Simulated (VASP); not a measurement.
# Density of states of MoSi₂

MoSi₂, tetragonal, space group I4/mmm (No. 139), with a = 3.203 Å and c = 7.822 Å. Calculated in VASP with the r²SCAN functional (a plane-wave cutoff of 450 eV and 20 × 20 × 20 k-points). The cell was relaxed with r²SCAN. Zero is the Fermi level.

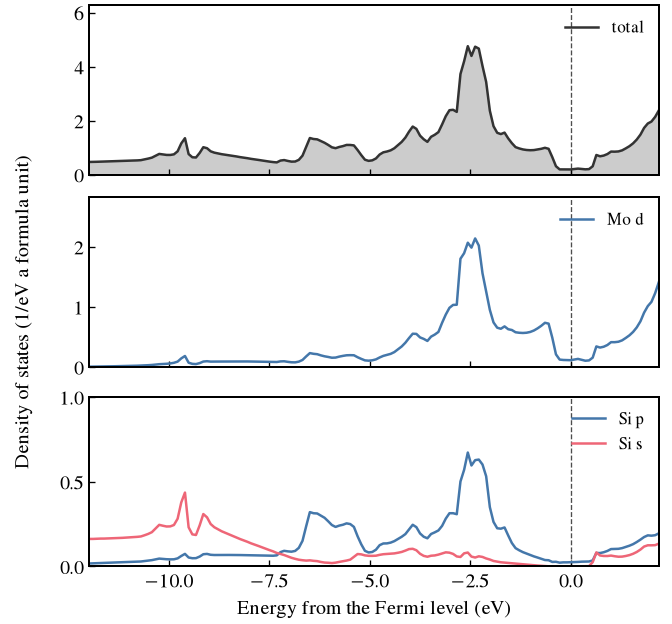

At the Fermi level there are 0.20 states per eV and formula unit; within 0.3 eV of it the states are mostly Mo d (about 60 %). That is little: over the 2 eV below, the mean is 0.96, so the Fermi level sits in a dip. Free of electron–phonon enhancement, the electronic heat capacity that goes with it has γ = 0.47 mJ/(mol K²). Shares are parts of the total, and like the curves by orbital they count only what lies inside spheres round the atoms. The run leaves out spin–orbit coupling, which splits some of these states by up to a few tenths of an eV. MoSi₂ is reported in other crystal structures too.

Cost of the run (VASP, SCF and DOS, r2SCAN, Si2Mo, 3 atoms, k-mesh 20×20×20, cutoff 450 eV): 14 min of wall time on 2 MPI ranks of Intel Xeon Platinum 8488C (Sapphire Rapids), shared host.
